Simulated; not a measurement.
# Infrared lines of LiCl

LiCl (space group Fm3̄m, No. 225); a = 4.964 Å. Zone-centre modes computed with LDA by linear response (a plane-wave cutoff of 898 eV and 8 × 8 × 8 k-points), at the computed lattice constants. Each line is drawn with a width of 8 cm⁻¹, chosen for the plot; the lines are those of transverse modes, and the longitudinal ones of polar modes lie higher.

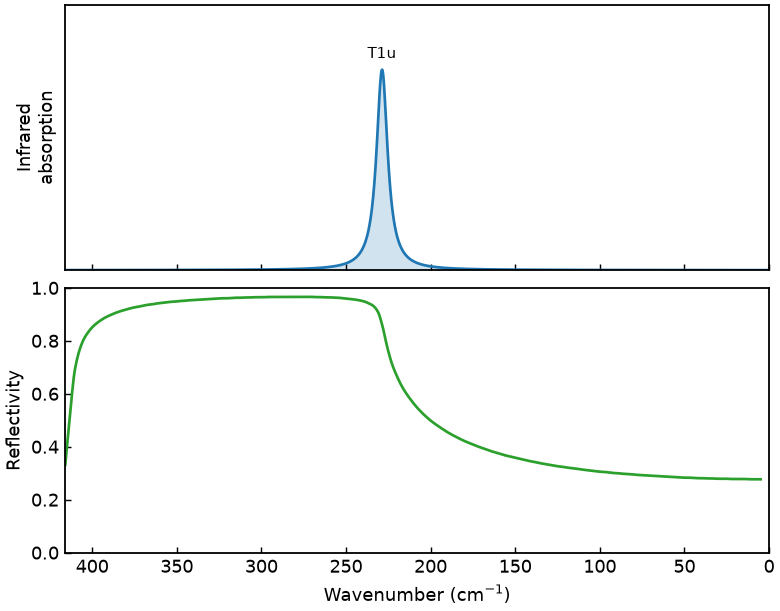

With two atoms in the primitive cell there are 3 optical modes. The two transverse ones lie at 228.7 cm⁻¹; the longitudinal one is lifted by its electric field. The vibrations raise the dielectric constant from 3.19 (electrons alone) to 10.39. By the Lyddane–Sachs–Teller relation the longitudinal partner of the single infrared mode then lies at 413 cm⁻¹. More than 80 % of the light is reflected from about 225 to 405 cm⁻¹: the reststrahlen band. The reflectivity treats each mode as an oscillator whose damping is assumed to be 2 % of its frequency.

Run time: 8.9 s on 2 threads of Arm Neoverse V2, shared host (DFPT phonons, LDA, LiCl, 2 atoms, k-mesh 8×8×8, cutoff 898 eV).
